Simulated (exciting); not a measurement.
NaYS2, space group R-3m, S K edge of atom 2, with 3 Y at 2.74 Å and 3 Na at 2.91 Å (distorted octahedral, site symmetry 3m); the tensor is averaged over the atoms equivalent by symmetry. Method: exciting, all-electron LAPW+lo, LDA, exchange and screened direct term (singlet BSE), 3×3×3 shifted k points, 36 conduction bands, |G+q| up to 3 bohr⁻¹, full RPA screening with nempty = 65, Lorentzian half width 0.45 eV.

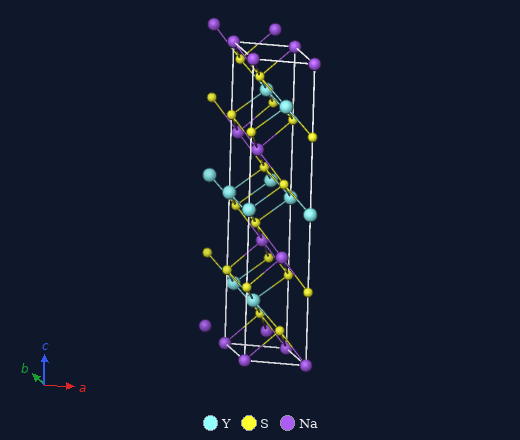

The structure (yttrium teal, sulfur yellow, sodium purple). Bonds to atoms that aren't drawn are left out. 1×2×1 conventional cells are drawn. Some periodic images of atoms are drawn too.

```xyz
4
Lattice="1.9802 1.1433 6.6223 -1.9802 1.1433 6.6223 0.0000 -2.2865 6.6223" Properties=species:S:1:pos:R:3 pbc="T T T"
Y     0.0000    0.0000    9.9335
S     0.0000    0.0000   15.0473
S     0.0000    0.0000    4.8197
Na    0.0000    0.0000    0.0000
```

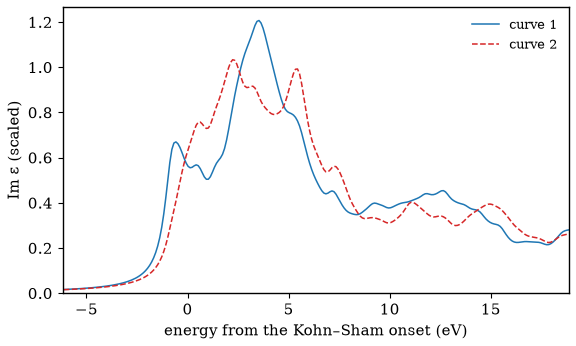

Energy from the Kohn–Sham onset, core level to the lowest empty state found on the meshes used; scaled to the maximum of the polarisation mean.

Q: The curves are the diagonal elements of Im ε for ε ∥ c and ⊥ c. Which is which?

Curve 1: ε ∥ c, maxima -0.6 eV (0.67), 3.5 eV (1.21) and 12.7 eV (0.45); 1 lower ones aren't listed. Curve 2: ε ⊥ c, maxima 0.6 eV (0.76), 2.2 eV (1.03) and 5.4 eV (0.99); 3 lower ones aren't listed. A K edge probes the empty p states along ε, which follow the bonds' lengths and directions.

Wall times in the study that this comes from, which may hold more runs than are used here (exciting, LDA, LAPW, NaYS2, 4 atoms, k-mesh 3×3×3), all on 2 MPI ranks of Arm Neoverse V1, shared host:

| run | empty bands | runs | wall time |
| --- | --- | --- | --- |
| SCF | – | 2 | 27 to 28 s each |
| core-level BSE | 36 | 1 | 18 min |

Each time is that of one step. Some steps read the files of earlier runs, which need not all be listed here.

[Banner, clock and machine lines of the logs are left out without a mark of their own.]

[Logs are printed without paths, hosts, clocks, repeated set-up lines and the standing remarks that a program may print on its own settings, such as how far it seeks lower states.]

[Hosts, paths, dates, database ids (printed as entryN), source tags and the programs' standing remarks are cut or masked in the printed files.]
